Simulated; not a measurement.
# BGeH (singlet): wave-function methods side by side at distance B2–H3 = 1.188 Å, cc-pVTZ

Aim: climb from Hartree-Fock through coupled cluster and multireference methods for BGeH (singlet) at one geometry and basis, and see what each rung misses.

Program: an electronic-structure code, Gaussian basis. Level of theory: cc-pVTZ, core rule «outside noble gas», up to 15 orbitals frozen. These are calculated values, not measurements.

The runs, in order: UHF; CCSD(T) on RHF; CCSD(T) on UHF; BCCD(T) on RHF; CISD; CCSDT(Q) on RHF; CASSCF and NEVPT2, 8 electrons in 9 orbitals.

28 further runs of the same task are left out: 2 for a mislabelled method, 1 for a known fault of the program, 22 that didn't finish, 3 set aside as unsound or not needed.

### 1 The system

The geometry derives from a PBE0/def2-TZVP stationary point (not a proven minimum). One bond is set to the value named and the two fragments are kept rigid. No spin-orbit coupling is included. The filled d shell of Ge may be among the frozen orbitals whatever the setting's name suggests; the logs give the count.

3 atoms, charge 0, spin multiplicity 1.

Atoms are counted from 1 here; the program's logs count them from 0.

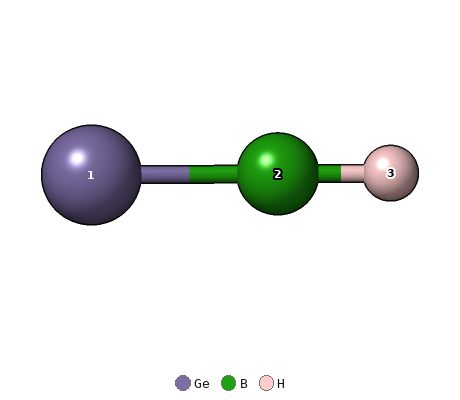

The structure; germanium purple, boron green, hydrogen pink; atoms are numbered from 1 in the order of the file.

Geometry (Å):

```
Ge    0.0000    0.0000    1.7045
B     0.0000    0.0000   -0.2583
H     0.0000    0.0000   -1.4462
```

In the tables R marks a restricted determinant and U an unrestricted one; 'valence' is the active space of 8 electrons in 9 orbitals; energies count from the table's Hartree-Fock row.

### 2 UHF

in.yaml reads:

```yaml
crystal:
  periodic: [false, false, false]
  atoms:
    - {symbol: Ge, position_ang: [0.000000, 0.000000, 1.704490]}
    - {symbol: B, position_ang: [0.000000, 0.000000, -0.258320]}
    - {symbol: H, position_ang: [0.000000, 0.000000, -1.446169]}
basis:
  gaussian: {orbitals: cc-pVTZ}
magnetization: {spin_polarized: true, initial_magnetization: 0}
hamiltonian: {xc: hf}
output: {orbitals: {seedname: orbitals}}
```

On the command line:

```sh
dft run in.yaml --threads 1 --pin off --events-out ev --progress --plain --max-ram 2393MiB
```

Log:

```text
Functional definition: HF
  name "HF"
  cite "Fock, Z. Phys. 61, 126 (1930) doi:10.1007/BF01340294"
  parent pbe
  exchange = exact_x
  correlation = 0
780 factors; their error is unknown
mean field evaluation 1: about -57157.3808 eV, gradient 7.1e0 eV
mean field evaluation 2: about -57157.9317 eV, gradient 2.4e0 eV
mean field evaluation 4: about -57158.0122 eV, gradient 2.1e-1 eV
mean field evaluation 8: about -57158.8571 eV, gradient 1.3e-1 eV
mean field evaluation 16: about -57158.2295 eV, gradient 7.2e0 eV
mean field evaluation 32: about -57157.9661 eV, gradient 2.9e0 eV
mean field evaluation 64: about -57158.8563 eV, gradient 9.1e-1 eV
mean field evaluation 96: about -57158.8574 eV, gradient 2.6e-1 eV
mean field -57159.75389547 eV, -2100.5822113856 hartree, gradient 1.4e-6 eV, S^2 1.016171; 5 other end points of the search recorded, 0 dependent functions left out
reference -57159.75389547 eV, -2100.5822113856 hartree; 19, 19 occupied and 68, 68 virtual orbitals, 780 factors
Total energy: -57159.75389547 eV, -2100.5822113856 hartree
```

It took 6 s on 1 thread of Arm Neoverse V2, shared host.

From the report: ⟨S²⟩ of the determinant 1.016 (pure singlet: 0.00). The determinant is far from a pure spin state, so its energy mixes those of several spin states (harmless only where they are near-degenerate, as at dissociation).

The unrestricted solution breaks the spin symmetry, so the restricted determinant is unstable here.

### 3 CCSD(T) on RHF

in.yaml: that of step 2 with these lines changed.

```diff
@@ -8,4 +8,3 @@
   gaussian: {orbitals: cc-pVTZ}
-magnetization: {spin_polarized: true, initial_magnetization: 0}
-hamiltonian: {xc: hf}
-output: {orbitals: {seedname: orbitals}}
+magnetization: {spin_polarized: false}
+correlation: {method: ccsd_t, electrons: outside_noble_gas}
```

The command is unchanged.

Log:

```text
Functional definition: HF
  name "HF"
  cite "Fock, Z. Phys. 61, 126 (1930) doi:10.1007/BF01340294"
  parent pbe
  exchange = exact_x
  correlation = 0
539 factors; integrals over basis functions are off by at most 1.7e-3 eV
mean field evaluation 1: about -57158.1774 eV, gradient 1.0e1 eV
mean field evaluation 2: about -57158.2263 eV, gradient 1.0e1 eV
mean field evaluation 4: about -57158.8483 eV, gradient 1.5e0 eV
mean field evaluation 8: about -57158.8582 eV, gradient 4.8e-4 eV
mean field evaluation 16: about -57158.7828 eV, gradient 1.5e0 eV
mean field evaluation 32: about -57158.1441 eV, gradient 1.0e1 eV
mean field evaluation 64: about -57158.2264 eV, gradient 1.0e1 eV
mean field -57158.85818278 eV, -2100.5492945514 hartree, gradient 3.2e-6 eV, S^2 0.000000; 3 other end points of the search recorded, 0 dependent functions left out; unrestricted orbitals would lower it
15 core orbitals not correlated: weight in the atoms' cores, before any rotation towards them, 1.000 or more for the frozen orbitals, at most 0.000 for the correlated occupied ones
reference -57158.85818278 eV, -2100.5492945514 hartree; 4, 4 occupied and 68, 68 virtual orbitals, 539 factors
second order -4.55511844 eV of doubles, -0.00000000 eV of singles
cycle   1  -5.09763151 eV  change   -5.4e-1 eV  update   8.0e-2
cycle   2  -5.36480224 eV  change   -2.7e-1 eV  update   3.5e-2
cycle   3  -5.41321230 eV  change   -4.8e-2 eV  update   1.6e-2
cycle   4  -5.41555611 eV  change   -2.3e-3 eV  update   8.0e-3
cycle   5  -5.41715231 eV  change   -1.6e-3 eV  update   5.0e-3
cycle   6  -5.41795645 eV  change   -8.0e-4 eV  update   3.2e-3
cycle   7  -5.41954558 eV  change   -1.6e-3 eV  update   1.6e-3
cycle   8  -5.41985877 eV  change   -3.1e-4 eV  update   6.4e-4
cycle   9  -5.41955806 eV  change    3.0e-4 eV  update   3.0e-4
cycle  10  -5.41960038 eV  change   -4.2e-5 eV  update   1.1e-4
cycle  11  -5.41962828 eV  change   -2.8e-5 eV  update   3.9e-5
cycle  12  -5.41962552 eV  change    2.8e-6 eV  update   1.1e-5
cycle  13  -5.41961645 eV  change    9.1e-6 eV  update   4.0e-6
cycle  14  -5.41961419 eV  change    2.3e-6 eV  update   1.5e-6
perturbative correction -0.27375049 eV, -0.0100601449 hartree
Total energy: -57164.55154746 eV, -2100.7585218443 hartree
```

Wall time 2.6 s (1 thread of Arm Neoverse V2, shared host).

From the report: correlation -5.6934 eV; T1 0.019; largest double amplitude 0.15.

### 4 CCSD(T) on UHF

in.yaml: that of step 3 with these lines changed.

```diff
@@ -8,3 +8,3 @@
   gaussian: {orbitals: cc-pVTZ}
-magnetization: {spin_polarized: false}
+magnetization: {spin_polarized: true, initial_magnetization: 0}
 correlation: {method: ccsd_t, electrons: outside_noble_gas}
```

Launched as before.

Log:

```text
Functional definition: HF
  name "HF"
  cite "Fock, Z. Phys. 61, 126 (1930) doi:10.1007/BF01340294"
  parent pbe
  exchange = exact_x
  correlation = 0
539 factors; integrals over basis functions are off by at most 1.7e-3 eV
mean field evaluation 1: about -57158.2299 eV, gradient 7.1e0 eV
mean field evaluation 2: about -57158.2300 eV, gradient 7.1e0 eV
mean field evaluation 4: about -57158.8482 eV, gradient 1.1e0 eV
mean field evaluation 8: about -57158.8582 eV, gradient 1.0e-3 eV
mean field evaluation 16: about -57158.8846 eV, gradient 3.3e-1 eV
mean field evaluation 32: about -57159.7545 eV, gradient 7.7e-2 eV
mean field evaluation 64: about -57158.8488 eV, gradient 1.1e0 eV
mean field evaluation 96: about -57158.8582 eV, gradient 4.6e-2 eV
mean field evaluation 128: about -57158.8579 eV, gradient 1.7e-1 eV
mean field evaluation 160: about -57159.7475 eV, gradient 1.6e-1 eV
mean field evaluation 192: about -57159.7529 eV, gradient 5.0e-2 eV
mean field evaluation 224: about -57158.8641 eV, gradient 1.6e-1 eV
mean field evaluation 256: about -57157.4603 eV, gradient 2.1e-2 eV
mean field evaluation 288: about -57157.4479 eV, gradient 5.6e-1 eV
mean field evaluation 320: about -57157.4604 eV, gradient 1.9e-3 eV
mean field evaluation 352: about -57158.7817 eV, gradient 2.4e0 eV
mean field evaluation 384: about -57157.4452 eV, gradient 7.1e-1 eV
mean field evaluation 416: about -57155.9343 eV, gradient 8.1e-4 eV
mean field evaluation 448: about -57159.7545 eV, gradient 6.1e-3 eV
mean field evaluation 480: about -57157.4604 eV, gradient 6.0e-4 eV
mean field evaluation 512: about -57155.9362 eV, gradient 2.3e-1 eV
mean field evaluation 544: about -57159.7545 eV, gradient 1.7e-2 eV
mean field evaluation 576: about -57158.8582 eV, gradient 1.5e-2 eV
mean field evaluation 608: about -57157.4671 eV, gradient 3.3e-1 eV
mean field evaluation 640: about -57157.6560 eV, gradient 4.6e-3 eV
mean field evaluation 672: about -57158.8771 eV, gradient 4.0e0 eV
mean field evaluation 704: about -57155.2803 eV, gradient 1.2e-4 eV
mean field -57159.75453780 eV, -2100.5822349911 hartree, gradient 2.1e-6 eV, S^2 1.016171; 19 other end points of the search recorded, 0 dependent functions left out
determinant -57159.75453780 eV, -2100.5822349911 hartree, with singles and doubles -57164.80563188 eV, -2100.7678592748 hartree
determinant -57158.95809804 eV, -2100.5529663697 hartree, with singles and doubles -57164.33800674 eV, -2100.7506743677 hartree
determinant -57157.65599775 eV, -2100.5051150666 hartree, with singles and doubles -57162.81780977 eV, -2100.6948081594 hartree
determinant -57157.65536452 eV, -2100.5050917959 hartree, with singles and doubles -57162.80306081 eV, -2100.6942661451 hartree
determinant -57157.46036073 eV, -2100.4979255388 hartree, with singles and doubles -57162.88168004 eV, -2100.6971553486 hartree
determinant -57159.75453780 eV, -2100.5822349911 hartree, with singles and doubles -57164.71725768 eV, -2100.7646115828 hartree
determinant -57158.95809804 eV, -2100.5529663697 hartree, with singles and doubles -57164.25102924 eV, -2100.7474780036 hartree
determinant -57158.85818278 eV, -2100.5492945514 hartree, with singles and doubles -57164.38856241 eV, -2100.7525322544 hartree
15 core orbitals not correlated: weight in the atoms' cores, before any rotation towards them, 1.000 or more for the frozen orbitals, at most 0.000 for the correlated occupied ones
reference -57159.75453780 eV, -2100.5822349911 hartree; 4, 4 occupied and 68, 68 virtual orbitals, 539 factors
second order -4.16493213 eV of doubles, -0.00000000 eV of singles
cycle   1  -4.96272010 eV  change   -2.2e-7 eV  update   3.3e-6
perturbative correction -0.25967677 eV, -0.0095429454 hartree
WARN: the results are in doubt because among natural orbitals full CI differs from the method by +0.505 eV
Total energy: -57164.97693467 eV, -2100.7741545362 hartree
In doubt: among natural orbitals full CI differs from the method by +0.505 eV
```

It took 31 s on 1 thread of Arm Neoverse V2, shared host; peak memory 0.3 GiB.

From the report: ⟨S²⟩ of the determinant 1.016 (pure singlet: 0.00); correlation -5.2224 eV; T1 0.017; largest double amplitude 0.11. The determinant is far from a pure spin state, so its energy mixes those of several spin states (harmless only where they are near-degenerate, as at dissociation). The program marks this result as in doubt; its last lines say why.

(Continued in part 2 of 2.)
